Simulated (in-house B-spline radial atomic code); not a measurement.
# Be⁺: starting-point dependence of G0W0 and RPA

G0W0 and RPA are one-shot methods. How much does the choice of start matter for Be⁺?

Program: an in-house B-spline radial atomic code, version 1. Level of theory: RPA, second order, AC-SOSEX and G0W0 (contour deformation) on a scalar-relativistic mean field, all electrons; no spin-orbit coupling, Breit or QED terms, no two-electron picture change. These are calculated values, not measurements, unless marked.

### Step 1. The atom as given

- element: beryllium (Z = 4)
- charge: +1
- electrons: 3
- configuration: [He] 2s1
- next ion, run as well: 1s2
- Hamiltonian: scalar-relativistic (spin-free one-electron X2C), finite nucleus
- starts: Hartree-Fock, LDA (VWN5), PBE, PBE0, HSE06, B3LYP, SCAN, BHandHLYP, CAM-B3LYP, LC-ωPBE, ωB97X, PBEsol, BLYP, r2SCAN0, exchange-only LDA

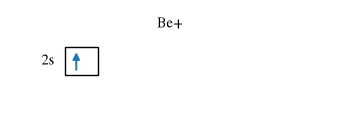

Outer shells as boxes.

### Step 2. Run with the Hartree-Fock start

Settings of the run:

```ini
Z = 4
electrons = 3.0
configuration = [He] 2s1
hamiltonian = x2c
method = hf
lmax = 9
rms_radius = 2.519
spin_polarised = True
box_radius = 23.78
intervals = 73
```

Started as:

```
$ python run_gw.py task.json out
```

The settings of every run stand in task.json; they run in order.

Further steps of the session: Run with the LDA (VWN5) start; Run with the PBE start; Run with the PBE0 start; Run with the HSE06 start; Run with the B3LYP start; Run with the SCAN start; Run with the BHandHLYP start; Run with the CAM-B3LYP start; Run with the LC-ωPBE start; Run with the ωB97X start; Run with the PBEsol start; Run with the BLYP start; Run with the r2SCAN0 start; Run with the exchange-only LDA start.

**Question.** What will these runs give? Wanted: highest level, mean field; highest level, G0W0; RPA correlation energy; RPA+SOSEX.

**Answer**, as computed:

| quantity | value |
| --- | --- |
| highest level, mean field (range over the runs) | -18.16 to -13.68 eV |
| highest level, G0W0 (range over the runs) | -18.91 to -18.78 eV |
| RPA correlation energy | -0.1239 to -0.0973 hartree |
| RPA+SOSEX | -0.0472 to -0.0418 hartree |
| runs without a result | 2 of 15 |
| measured ionisation energy (2s shell) | 18.211 eV (NIST Atomic Spectra Database, ionization energies) |
| G0W0 removal energy less that value | +0.568 to +0.697 eV |

In words: The starts spread the highest level over 4.48 eV; after G0W0 0.13 eV remain, 2.9 % of that. Starts without exact exchange bind the level too weakly, through self-interaction, and G0W0 pulls it down by 4.4 to 5.1 eV. The RPA energy is largest in size on BLYP and smallest on Hartree-Fock, 21 % apart; over the runs it loosely follows the gap of the start, as smaller excitation energies give more correlation. All runs miss the measured ionisation energy, 18.211 eV, by about +0.671 eV (+3.7 %), far more than they differ among themselves. The missing Breit and QED terms are far too small here to explain the miss, which is the method's own. Read as a removal energy, the bare PBE level is off by -3.74 eV (-21 %) and the nearest bare level, LC-ωPBE's, by -0.0478 eV. As differences of total energies the mean miss over the starts is 0.28 eV for mean field, 0.67 eV for RPA, 0.022 eV for RPA+SOSEX.

**Sources of the measured values.**

NIST Atomic Spectra Database, ionization energies reports: ionisation energy of Be⁺ 18.2111 eV.

Timing: 15 timed runs behind this (2 unconverged or failed) lasted 1.4 to 2.8 s of wall time each (median 2.3 s), on one thread (processor not recorded).
